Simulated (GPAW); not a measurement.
# AlP: how losses change with momentum transfer

AlP, cubic, space group F4̄3m (No. 216), a = 5.451 Å. GPAW computed the loss function with PBE in the random-phase approximation, with local fields, on 15 × 15 × 15 k-points and with Lorentzian lines of 0.40 eV full width. Each curve belongs to one momentum that the fast electron hands over, and is widened by a Gaussian of 0.8 eV, much as a spectrometer would do.

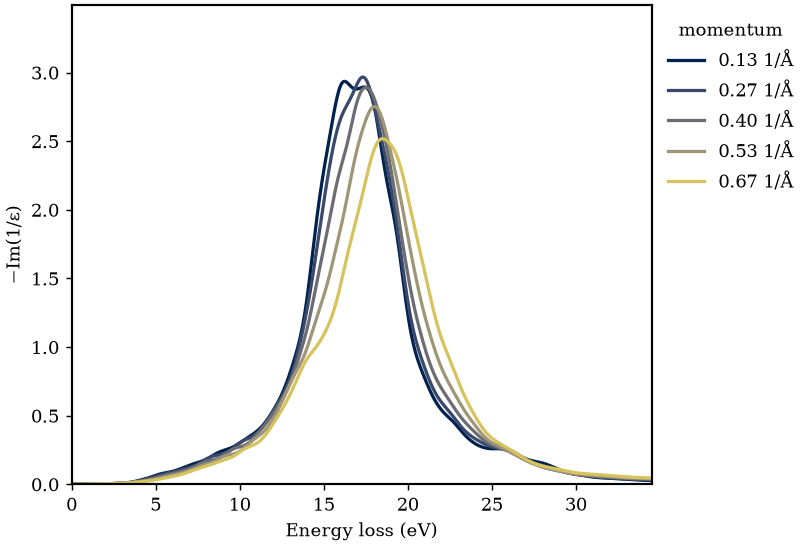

| momentum (1/Å) | highest point (eV) | its height |
| --- | --- | --- |
| 0.13 | 16.2 | 2.94 |
| 0.27 | 17.3 | 2.97 |
| 0.40 | 17.5 | 2.89 |
| 0.53 | 18.0 | 2.75 |
| 0.67 | 18.5 | 2.52 |

The highest point moves up with momentum, from 16.2 to 18.5 eV. Such a step can come from weight that passes from one maximum to another, rather than from one excitation that shifts. The momentum points along a body diagonal of the cube.

The run also holds a curve at 0.80 1/Å, not shown here.

Wall times in the study that this comes from, which may hold more runs than are used here (GPAW, PBE, AlP, 2 atoms, cutoff 500 eV), all on 1 thread of Arm Neoverse V1, shared host:

| run | k-mesh | local-field cutoff | wall time |
| --- | --- | --- | --- |
| SCF | 8×8×8 | – | 4.5 s |
| states at fixed density | 15×15×15 | – | 1.9 min |
| loss spectrum | 15×15×15 | 60 eV | 1.8 min |

Each time is that of one step. Some steps read the files of earlier runs, which need not all be listed here.
